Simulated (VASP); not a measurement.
# Infrared lines of MoTe₂

MoTe₂ (space group P6₃/mmc, No. 194); a = 3.494 Å and c = 13.995 Å. The modes were computed with PBEsol in VASP, at the computed lattice constants. Each line is drawn with a width of 10 cm⁻¹, chosen for the plot; the lines are those of transverse modes, and the longitudinal ones of polar modes lie higher.

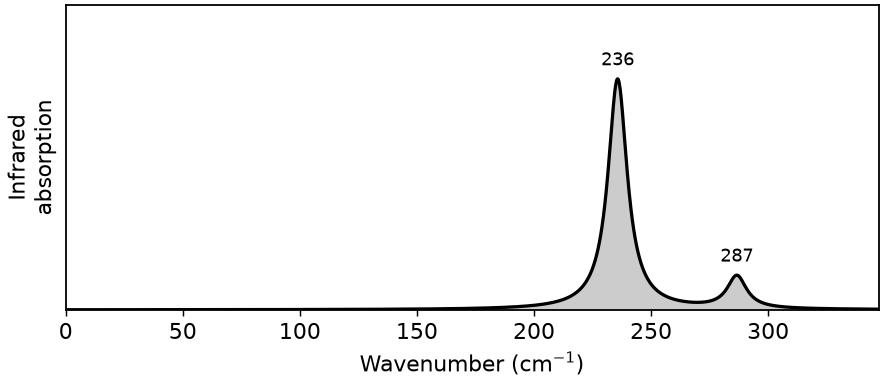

Of the 18 modes at the zone centre three are acoustic. The other 15 lie at ten frequencies. The strongest infrared line is the one at 235.7 cm⁻¹.

```
frequency (cm⁻¹)  modes  infrared (strongest = 100)
            26.0      2                           0
            31.8      1                           0
           117.2      2                           0
           119.3      2                           0
           172.3      1                           0
           174.3      1                           0
           235.7      2                         100
           235.8      2                           0
           286.6      1                          14
           292.1      1                           0
```

Its layers are held together partly by dispersion forces, which PBEsol leaves out, so spacings and soft modes between them are uncertain.

Measured cost: 6.4 min on 4 MPI ranks of AMD EPYC 9R45 (Zen 5), shared host (VASP, DFPT phonons and dielectric response, PBEsol, Te2Mo, 6 atoms, k-mesh 8×8×2, cutoff 450 eV).
